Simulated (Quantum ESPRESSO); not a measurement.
# The K absorption edge of Ti

Ti, cubic, space group Fm3̄m (No. 225), with a = 4.060 Å. The nearest neighbours of the Ti atom in question are 12 Ti at 2.87 Å. Quantum ESPRESSO's XSpectra gave the spectrum, with PBEsol and dipole transitions into the empty bands. One of the 8 atoms of the repeated cell carries a core hole, and the excited electron sits in the lowest empty state. Each line is drawn as a Lorentzian of 0.47 eV half width that widens to 1.75 eV at 25 eV.

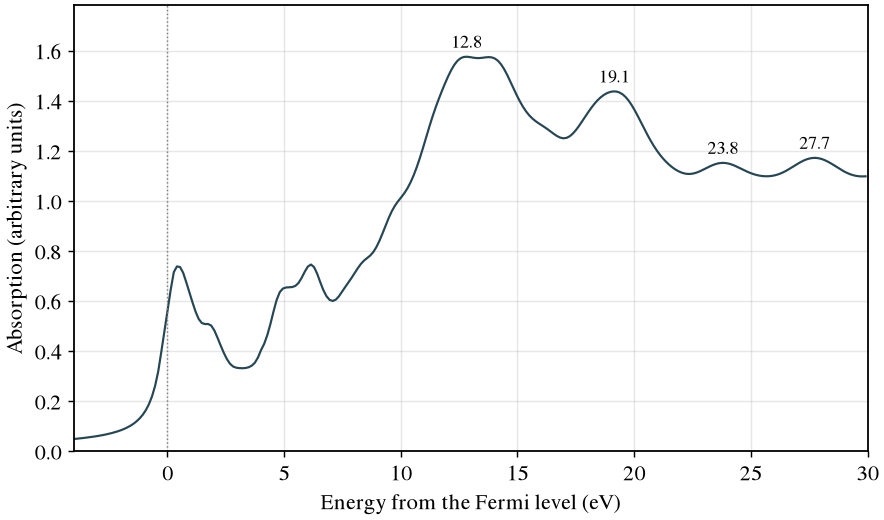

The dipole rule lets the 1s electron go into empty p states of the Ti atom alone. The curve peaks 12.8 eV above the Fermi level, with others at 0.5 eV, 6.1 eV, 19.1 eV, 23.8 eV and 27.7 eV (47 %, 47 %, 91 %, 73 % and 74 % of its height). Quadrupole transitions into the 3d states, which add to the pre-edge, are left out. The holes repeat every 5.7 Å, close enough that they may still act on each other. This is not the usual form of Ti, which has the space group P6₃/mmc.

Values given without a source come from calculations.

Measured cost of the runs behind these results (PBEsol, Ti, cutoff 40 Ry), all on 4 MPI ranks of Intel Xeon 6975P-C (Granite Rapids), shared host:

| program | run | atoms | k-mesh | core hole | wall time |
| --- | --- | --- | --- | --- | --- |
| Quantum ESPRESSO's pw.x | SCF | 1 | 11×11×11 | – | 3.1 s |
| Quantum ESPRESSO's pw.x | SCF | 8 | 6×6×6 | XCH | 65 s |
| Quantum ESPRESSO's xspectra.x | absorption spectrum | 8 | 5×5×5 | XCH | 41 s |

Each time is that of one step. Some steps read the files of earlier runs, which need not all be listed here.

[This study's Quantum ESPRESSO runs used version 7.5.]
